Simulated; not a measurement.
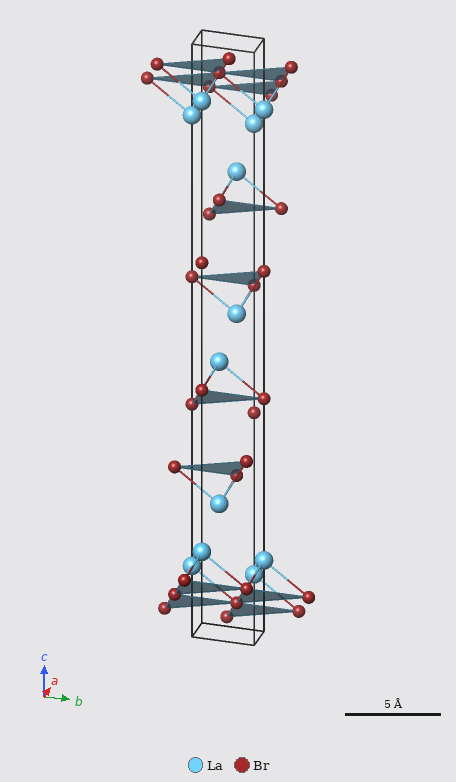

*The input geometry (polyhedral view of the cell 3 times as large as that of the calculation, set on its symmetry axes, seen at an oblique angle; polyhedra are completed across the faces of the cell).*

**Single-point calculation, with input and output: LaBr**

System: LaBr (R-3m, 4 atoms in the cell).
Method: DFT PBE, scalar-relativistic, plane waves, PAW; levels and slopes on a dense k mesh at the converged density, spin-polarised.

The structure derives from a Materials Project entry.

**The input**
```yaml
crystal:
  lattice:
    - [2.06604493, 1.19283159, 10.63455963]
    - [-2.06604493, 1.19283159, 10.63455963]
    - [0.0, -2.38566319, 10.63455963]
  atoms:
    - { symbol: La, position: [0.880107, 0.880107, 0.880107], spin: -1.0 }
    - { symbol: La, position: [0.119893, 0.119893, 0.119893], spin: -1.0 }
    - { symbol: Br, position: [0.607426, 0.607426, 0.607426] }
    - { symbol: Br, position: [0.392574, 0.392574, 0.392574] }
basis:
  ecutwfc: 420
kpoints:
  mp_grid: { grid: [12, 12, 12] }
hamiltonian:
  xc: pbe
scf:
  occupations: { method: gaussian, width: 0.05 }
output:
  forces: true
  eigenvalues: true
  eigenstates:
    nscf_kmesh: { grid: [12, 12, 12] }
    top_band: c6
    de_dk: true
    localisation: true
  stress: true
  populations: true
checkpoint:
  write: ck
  compress: false
  write_wavefunctions: false
  write_every: 100000
magnetization:
  spin_polarized: true
```

Hardware: 1 thread of Arm Neoverse V2, 24 GiB of memory available, shared host.

Command:
```bash
dft run input.yaml --threads 1 --pin off --max-ram 3072MiB --backend cpu --events-out ev --progress --plain --runs-dir out
```

**The program's output**
```
basis.fft_grid_basis auto: the FFT boxes are laid along the combinations [[1, 0, -1], [0, 1, -1], [0, 0, 1]] of the cell's own vectors, 4.132, 4.132 and 10.899 Å long. The dense box has 30×30×75 points. Along the cell's own vectors, as sized, it would have 75×75×75, 6.25 times as many. Of the 12 symmetry operations that the crystal satisfies within crystal.symmetry.tolerance (time reversal apart; of a slab, those that keep its plane) the dense box along the cell's own vectors carries 12, and the one as laid loses 8 of those. basis.fft_grid_basis: typed keeps the cell's own vectors: state it where this run's energies or levels are differenced outside the engine with another run's, or held beside a run that keeps those vectors.
La: projections on atomic orbitals take those of the free atom [Kr 4d10] 4f0 5s2 5p6 5d1 6s2, of charge +0.00 (hamiltonian.pseudopotentials.projection_atoms); the dataset's partial waves leave at most 1.9e-5 of an orbital's norm unspanned inside its sphere
Engine: dft, aarch64-unknown-linux-gnu
Pseudopotentials: kind: paw
Pseudopotential: La, paw, valence charge 11, recommended cutoff 420 eV (normal), La.paw
Pseudopotential: Br, paw, valence charge 7, recommended cutoff 420 eV (normal), Br.paw
Functional definition: PBE
  parameter kappa = 0.804
  parameter beta = 0.06672455060314922
  exchange = pbe_x(kappa = kappa, mu = beta*pi^2/3)
  correlation = pbe_c(beta = beta)
Crystal: 4 atoms, lattice volume = 157.250 Å³
Basis set: ecut = 420 eV, 3029 PW (Γ), FFT grids on a1−a3, a2−a3, a3, exchange–correlation on 60×60×150 points (8 copies of the dense FFT grid, shifted against one another)
Bands: 23, of which v1, the nominal top of the filled ones, is band 18 counted from 1 (17 counted from 0)
Symmetry: 12 space group operations
Space group: R-3m (ITA 166), of the structure as read, at distance tolerance 5.4e-5 Å
Magnetic group: BNS 166.97 (UNI 1327), of the structure as read, at distance tolerance 5.4e-5 Å
k-points: 189 of 1728
Non-local potential: La, projectors of the file, l = 0: 3, l = 1: 2, l = 2: 2, l = 3: 3
Non-local potential: Br, projectors of the file, l = 0: 2, l = 1: 2, l = 2: 2
PAW form: soft (Blöchl's): semilocal exchange-correlation on the pseudo side does not see the compensation charge
PAW one-centre angular grid: La, 590 points (default); XC on 64 Gauss nodes
PAW one-centre angular grid: Br, 110 points (default); XC on 64 Gauss nodes
Initial density: superposition of atomic densities (chi_scale 0.1, normalization cell, long waves 79 % of neutral atoms (reshape's long-wave potential 1.79 eV rms, cloud 3.27 Å wide))
Starting moments: Σ|m| = 2 μB on 2 of 4 sites
Initial wavefunctions: pseudopotential atomic-orbital guess
Functional: x = pbe(κ = 0.804, μ = 0.2195149727645171), c = pbe(β = 0.06672455060314922)
SCF iter   1: F=—  HF=-18088.288450 eV  |F-HF|=—  |Δ(HF+E_count)|=         —  Δρ=1.22e-1 (↑9.00e-2 ↓1.22e-1)  dr2=4.31e2  dr2_m=8.80e-1  M=-2.650 μB ∫|m|=2.655 μB  β_m=0.30  ethr=3.10e-3  ⟨swp⟩=7.1  Hψ=106153  notcnv=0
Mixer restart at iter 1: flushing history
automatic band count: the SCF goes on with 27 bands, as 23 were too few: the levels above may hold too much charge
preconditioner: auto → Kerker (q_TF=auto, 2.134 Å⁻¹)  [metal: Δε(μ)=0.000 eV  Ē_g=3.102 eV  σ=0.050 eV  W_gap=0.00  n_scr=30 (ndim 8)  ℏωp=13.2 eV  f_vac=0.085  D(μ)=28.06/eV (n_scr^D=492)]
spin=Collinear: Kerker preconditioning applied to the charge; magnetization (m = ρ↑ − ρ↓) channel mixes plain (no charge-response kernel on spin).
SCF iter   2: F=—  HF=-18076.153276 eV  |F-HF|=—  |Δ(HF+E_count)|=    1.21e1  Δρ=3.60e-2 (↑1.89e-2 ↓3.60e-2)  dr2=2.00e1  dr2_m=2.52e-1  M=-1.438 μB ∫|m|=1.438 μB  β_m=0.29  ethr=3.10e-3  ⟨swp⟩=8.4  Hψ=52906  notcnv=0  defer=431
SCF iter   3: F=—  HF=-18074.819607 eV  |F-HF|=—  |Δ(HF+E_count)|=    1.33e0  Δρ=2.60e-2 (↑1.43e-2 ↓2.60e-2)  dr2=1.42e1  dr2_m=1.25e-1  M=-1.563 μB ∫|m|=1.565 μB  β_m=0.60  ethr=3.10e-3  ⟨swp⟩=5.1  Hψ=25203  notcnv=0  defer=1045
SCF iter   4: F=—  HF=-18072.635939 eV  |F-HF|=—  |Δ(HF+E_count)|=    2.18e0  Δρ=1.43e-2 (↑7.85e-3 ↓1.43e-2)  dr2=5.61e0  dr2_m=2.32e-2  M=-1.810 μB ∫|m|=1.824 μB  β_m=0.76  ethr=3.10e-3  ⟨swp⟩=11.2  Hψ=56640  notcnv=0  defer=1405
SCF iter   5: F=—  HF=-18071.900900 eV  |F-HF|=—  |Δ(HF+E_count)|=   7.35e-1  Δρ=7.57e-3 (↑5.13e-3 ↓7.57e-3)  dr2=2.07e0  dr2_m=7.36e-3  M=-1.817 μB ∫|m|=1.832 μB  β_m=0.77  ethr=3.10e-3  ⟨swp⟩=6.4  Hψ=27002  notcnv=0  defer=1247
SCF iter   6: F=—  HF=-18071.697377 eV  |F-HF|=—  |Δ(HF+E_count)|=   2.04e-1  Δρ=6.17e-3 (↑4.01e-3 ↓6.17e-3)  dr2=7.29e-1  dr2_m=4.94e-3  M=-1.818 μB ∫|m|=1.833 μB  β_m=0.89  ethr=3.10e-3  ⟨swp⟩=3.7  Hψ=17660  notcnv=0  defer=1121
SCF iter   7: F=—  HF=-18071.621438 eV  |F-HF|=—  |Δ(HF+E_count)|=   7.59e-2  Δρ=1.58e-3 (↑1.33e-3 ↓1.58e-3)  dr2=7.22e-2  dr2_m=1.81e-4  M=-1.780 μB ∫|m|=1.791 μB  β_m=0.94  ethr=2.03e-3  ⟨swp⟩=6.2  Hψ=24444  notcnv=0  defer=1183
SCF iter   8: F=—  HF=-18071.617827 eV  |F-HF|=—  |Δ(HF+E_count)|=   3.61e-3  Δρ=7.13e-4 (↑4.02e-4 ↓7.13e-4)  dr2=3.23e-3  dr2_m=7.26e-5  M=-1.764 μB ∫|m|=1.774 μB  β_m=0.97  ethr=2.01e-4  ⟨swp⟩=5.2  Hψ=21612  notcnv=0  defer=1193
SCF iter   9: F=—  HF=-18071.617598 eV  |F-HF|=—  |Δ(HF+E_count)|=   2.29e-4  Δρ=1.29e-4 (↑1.26e-4 ↓1.29e-4)  dr2=3.82e-4  dr2_m=2.39e-6  M=-1.756 μB ∫|m|=1.766 μB  β_m=0.99  ethr=8.97e-6  ⟨swp⟩=4.7  Hψ=23516  notcnv=0  defer=1099
SCF iter  10: F=—  HF=-18071.617620 eV  |F-HF|=—  |Δ(HF+E_count)|=   2.20e-5  Δρ=2.82e-5 (↑2.46e-5 ↓2.82e-5)  dr2=9.45e-6  dr2_m=2.13e-7  M=-1.753 μB ∫|m|=1.763 μB  β_m=0.99  ethr=1.06e-6  ⟨swp⟩=2.5  Hψ=15306  notcnv=0  defer=1054
SCF iter  11: F=—  HF=-18071.617630 eV  |F-HF|=—  |Δ(HF+E_count)|=   9.62e-6  Δρ=1.03e-5 (↑1.03e-5 ↓7.40e-6)  dr2=1.06e-6  dr2_m=2.96e-8  M=-1.752 μB ∫|m|=1.762 μB  β_m=1.00  ethr=2.62e-8  ⟨swp⟩=2.7  Hψ=17942  notcnv=0  defer=1039
SCF iter  12: F=—  HF=-18071.617631 eV  |F-HF|=—  |Δ(HF+E_count)|=   1.28e-6  Δρ=3.29e-6 (↑3.14e-6 ↓3.29e-6)  dr2=1.34e-7  dr2_m=2.44e-9  M=-1.752 μB ∫|m|=1.762 μB  β_m=1.00  ethr=2.93e-9  ⟨swp⟩=2.4  Hψ=16738  notcnv=0  defer=1031
SCF iter  13: F=—  HF=-18071.617631 eV  |F-HF|=—  |Δ(HF+E_count)|=   3.94e-8  Δρ=1.35e-6 (↑9.33e-7 ↓1.35e-6)  dr2=1.43e-8  dr2_m=3.81e-10  M=-1.752 μB ∫|m|=1.762 μB  β_m=1.00  ethr=3.72e-10  ⟨swp⟩=2.7  Hψ=17792  notcnv=0  defer=1030
SCF iter  14: F=—  HF=-18071.617631 eV  |F-HF|=—  |Δ(HF+E_count)|=   4.34e-9  Δρ=3.66e-7 (↑3.66e-7 ↓2.75e-7)  dr2=1.31e-9  dr2_m=1.60e-11  M=-1.752 μB ∫|m|=1.762 μB  β_m=1.00  ethr=3.98e-11  ⟨swp⟩=2.3  Hψ=15481  notcnv=0  defer=1029
SCF iter  15: F=—  HF=-18071.617631 eV  |F-HF|=—  |Δ(HF+E_count)|=   1.50e-9  Δρ=1.25e-7 (↑1.01e-7 ↓1.25e-7)  dr2=8.44e-11  dr2_m=9.04e-12  M=-1.752 μB ∫|m|=1.762 μB  β_m=1.00  ethr=3.63e-12  ⟨swp⟩=2.5  Hψ=16685  notcnv=0  defer=1028
SCF iter  16: F=-18071.617631 eV  HF=-18071.617631 eV  |F-HF|=3.64e-12  |Δ(HF+E_count)|=  4.26e-10  Δρ=4.48e-8 (↑3.34e-8 ↓4.48e-8)  dr2=7.75e-12  dr2_m=1.01e-12  M=-1.752 μB ∫|m|=1.762 μB  ethr=1.00e-12  ⟨swp⟩=19.8  Hψ=102068  notcnv=0
SCF 1 converged in 16 iterations: F = -18071.617631 eV  dr2 = 7.75e-12
  greatest PAW one-centre occupation: 0.973 electrons in one spin orbital (limit 2), on the La atom at site 1 (counted from 0), in its partial waves of l = 0
```

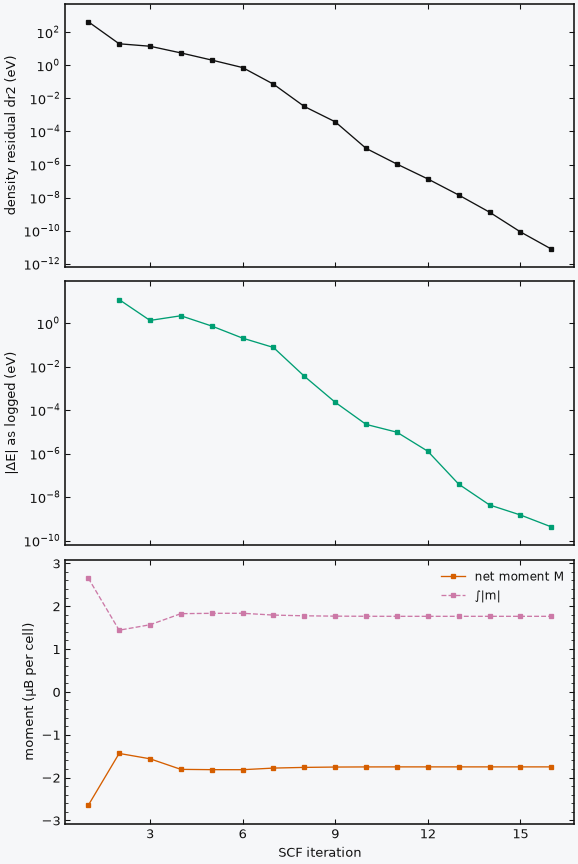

*Convergence of the self-consistent field: density residual dr2, size of the energy change and magnetic moment against the SCF iteration.*

The residual falls at every step. The net moment goes from −2.6 to −1.8 μB per cell.

```
NSCF: frozen V_eff on 189 k-points
SCF converged after 16 iterations
Magnetization: -1.7520 μB (17.1240 up, 18.8760 down)
Absolute magnetization: 1.7620 μB (∫|ρ↑−ρ↓|, with the PAW one-centre terms)
Spin contamination: 0.0152 ħ² per cell (⟨S²⟩ above its minimum at these occupations)
Per-site moments (μB) at R_I (Å): [(-0.2793576211445408, 1.267103040601438), (-0.279357621144541, 1.267103040601438), (-0.017145153841858506, 1.267103040601438), (-0.017145153841858548, 1.267103040601438)]
Free energy (F): -18071.617631 eV
Harris-Foulkes:  -18071.617631 eV  (|F-HF|=3.64e-12)
Internal energy: -18071.615975 eV  (E = F + TS)
E sigma→0 (E₀):  -18071.616803 eV
Entropy (-TS):   -0.001656 eV (-0.414 meV/atom)
Fermi energy:    6.874223 eV
--- Per-component energies (eV) ---
  E_band       = -212.041007
  E_kinetic    = 648.256813
  E_local      = -1639.962232  (includes V_loc(G=0)·N_el)
  E_nonlocal   = 331.874847
  E_hartree    = 549.392888
  E_xc         = -806.097436
  E_vxc        = -500.039512  (∫ρ·V_xc dr)
  E_paw        = -15326.501422  (= ΣΔE_a)
  E_vpaw       = -150.956717  (= ΣTr[D̂ρ^β])
  E_aug_tail   = -0.000001  (compensation charges beyond the density's cutoff)
  E_ewald      = -1828.579433
  E_smearing   = -0.001656  (= −TS)
  E_closure    = 0.000000  (closes the sum)
  Σ components = -18071.617631   (vs F -18071.617631, Δ=0.00e0)
--- Forces (eV/Å), atoms counted from 1 ---
  atom   1  La     0.00000000     0.00000000    -0.02638206
  atom   2  La    -0.00000000    -0.00000000     0.02638206
  atom   3  Br     0.00000000    -0.00000000     0.00919707
  atom   4  Br    -0.00000000     0.00000000    -0.00919707
  max |Σ_I F_I| component: 1.73e-18 eV/Å
--- Stress (GPa, compression-positive) ---
        0.010104       0.000000       0.000000
        0.000000       0.010104      -0.000000
        0.000000      -0.000000       0.095217
  P = ⅓ Tr σ = 0.0385 GPa (0.385 kbar)
--- Band table (eV; the first three rows and the last of 378) ---
  k-point 0 ↑: bands = ["-26.4956", "-26.4268", "-10.7959", "-10.4788", "-9.9348", "-9.9348", "-9.8469", "-9.8469", "-8.9288", "-8.7174", "1.8496", "2.3915", "2.9568", "2.9568", "3.0123", "3.0123", "5.9570", "6.7827", "7.8744", "7.9599", "7.9599", "8.0268", "8.0268", "8.0518", "8.0879", "8.2044", "8.2044"]
  k-point 1 ↑: bands = ["-26.4918", "-26.4251", "-10.7723", "-10.4895", "-9.9481", "-9.9448", "-9.9053", "-9.8519", "-8.9014", "-8.7255", "1.8953", "2.4129", "2.8736", "2.8925", "2.9440", "2.9981", "6.0628", "6.8070", "7.6617", "7.9600", "8.0072", "8.0236", "8.0317", "8.0689", "8.0732", "8.1955", "8.2025"]
  k-point 2 ↑: bands = ["-26.4814", "-26.4206", "-10.7074", "-10.5213", "-10.0783", "-9.9715", "-9.9445", "-9.8661", "-8.8520", "-8.7455", "1.9961", "2.4579", "2.6002", "2.6968", "2.9083", "2.9579", "6.2584", "6.8727", "7.3946", "7.9192", "7.9711", "8.0042", "8.0386", "8.0422", "8.1087", "8.1623", "8.1999"]
  k-point 188 ↓: bands = ["-26.6729", "-26.5983", "-10.9754", "-10.6208", "-10.1613", "-10.1613", "-10.0638", "-10.0638", "-8.9567", "-8.8252", "1.8774", "2.1067", "2.9376", "2.9376", "2.9438", "2.9438", "5.3498", "5.6516", "7.6118", "7.6118", "7.7150", "7.7156", "7.7156", "7.8884", "7.9106", "8.0866", "8.1014"]
--- Löwdin populations: 4 sites ---
  site symbol       q [e]    m [muB]
     0     La     10.7826    -0.8032
     1     La     10.7826    -0.8032
     2     Br      7.1340    -0.0331
     3     Br      7.1340    -0.0331
  spilling = 0.004632 (of n_electrons = 36.000000)
--- Fermi surface from the table of eigenstates, both spin states counted (twice the sheets' area in a run without spin) ---
  How far the three rows differ hints at the mesh's error and does not bound it.
  reading                E - E_F (eV)   area (Å⁻²)  resistivity times mean free path along x, y, z (Ω·m²), under one mean free path over the surface
  by tetrahedra               -0.0079        2.321  9.0154e-15  9.0154e-15  1.7029e-13
  by the states' slopes       -0.0110        2.265  9.2384e-15  9.2384e-15  1.7378e-13
  on every second point       -0.0038        2.297  9.2408e-15  9.2408e-15  1.1107e-13
```

**Summary**

| quantity | value |
| --- | --- |
| outcome | converged |
| space group (tolerance 0.01 Å) | R-3m (166) |
| electrons treated | 36 |
| free energy | −18071.6176 eV |
| Fermi energy | 6.874 eV |
| net moment of the cell | −1.75 μB |
| integrated absolute moment | 1.76 μB |
| pressure | 0.04 GPa |
| largest force (length of the vector) | 0.026 eV/Å |
| wall time | 4.5 min |
| peak memory | 1.2 GiB |
